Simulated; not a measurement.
Single-point calculation of SnH4Se

SnH4Se, computed with RKS B97M-V/def2-TZVPP.

The geometry comes from this level: PBE0-D4/def2-TZVP.

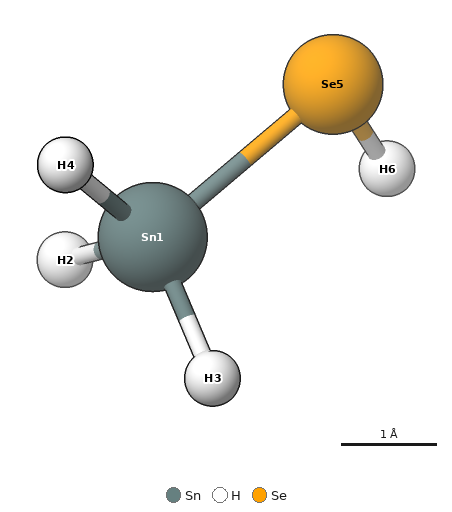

Figure 1. The structure (ball-and-stick view, seen at a tilt; atoms are numbered from 1 in the order of the input). Sticks mark near contacts. Bond lengths as drawn: H–Se 1.47 Å, H–Sn 1.70 to 1.71 Å and Se–Sn 2.53 Å.

### Input file
```yaml
crystal:
  periodic: [false, false, false]
  atoms:
    - {symbol: Sn, position_ang: [-1.273193, -0.652087, -0.757175]}
    - {symbol: H, position_ang: [-1.368589, -2.044670, -1.736558]}
    - {symbol: H, position_ang: [-0.799298, -1.078974, 0.824245]}
    - {symbol: H, position_ang: [-2.750172, 0.193519, -0.747411]}
    - {symbol: Se, position_ang: [0.401869, 0.972487, -1.742877]}
    - {symbol: H, position_ang: [1.498332, 0.001846, -1.627863]}
basis:
  gaussian: {orbitals: def2-TZVPP}
hamiltonian: {xc: {name: B97M-V}}
```

Machine: 8 threads of Arm Neoverse V2, 23 GiB of memory available, shared host.

Command:
```bash
dft run in.yaml --threads 8 --pin off --events-out ev --progress --plain --max-ram 19148MiB
```

### The program's output
```
Functional definition: B97M-V
  name "B97M-V"
  cite "Mardirossian & Head-Gordon, J. Chem. Phys. 142, 074111 (2015) doi:10.1063/1.4907719"
  cite "Becke, J. Chem. Phys. 107, 8554 (1997) doi:10.1063/1.475007"
  cite "Vydrov & Van Voorhis, J. Chem. Phys. 133, 244103 (2010) doi:10.1063/1.3521275"
  # Of w^i u^j: cxij and so on, Table III.
  parameter cx00 = 1.000
  parameter cx01 = 1.308
  parameter cx02 = 1.901
  parameter cx10 = 0.416
  parameter cx11 = 3.070
  parameter css00 = 1.000
  parameter css02 = -1.855
  parameter css10 = -5.668
  parameter css32 = -20.497
  parameter css42 = -20.364
  parameter cos00 = 1.000
  parameter cos01 = 1.573
  parameter cos03 = -6.298
  parameter cos10 = 2.535
  parameter cos32 = -6.427
  parameter b = 6.0
  parameter c = 0.01
  gx(w, u) = cx00 + cx01*u + cx02*u^2 + (cx10 + cx11*u)*w
  gss(w, u) = css00 + css02*u^2 + css10*w + (css32*w^3 + css42*w^4)*u^2
  gos(w, u) = cos00 + cos01*u + cos03*u^3 + cos10*w + cos32*w^3*u^2
  exchange = spin_sum(e_x_unif_s*gx(b97_w, b97_u_x))
  correlation = spin_sum(e_c_pw_mod_same_spin*gss(b97_w, b97_u_same))
      + integral(e_c_pw_mod_opposite_spin*gos(b97_w_opposite, b97_u_opposite)) + vv10(b, c)
1011 factors; their error is unknown
mean field evaluation 1: about -71233.9068 eV, gradient 1.6e1 eV
mean field evaluation 2: about -71234.3133 eV, gradient 1.4e1 eV
mean field evaluation 4: about -71234.7967 eV, gradient 7.1e-1 eV
mean field evaluation 8: about -71234.7688 eV, gradient 4.0e-2 eV
mean field evaluation 16: about -71234.7688 eV, gradient 1.5e-5 eV
mean field -71234.76880470 eV, -2617.8294689123 hartree, gradient 1.5e-5 eV, S^2 0.000000; 0 other end points of the search recorded, 0 dependent functions left out
reference -71234.76887103 eV, -2617.8294713499 hartree; 30, 30 occupied and 124, 124 virtual orbitals, 1011 factors
Total energy: -71234.76887103 eV, -2617.8294713499 hartree
```

### Key numbers

```csv
quantity,value
outcome,converged
total energy,−71234.7689 eV
SCF solution under orbital rotations,stable
wall time,1.9 s (CPU time 13 s)
peak memory,0.47 GiB
```
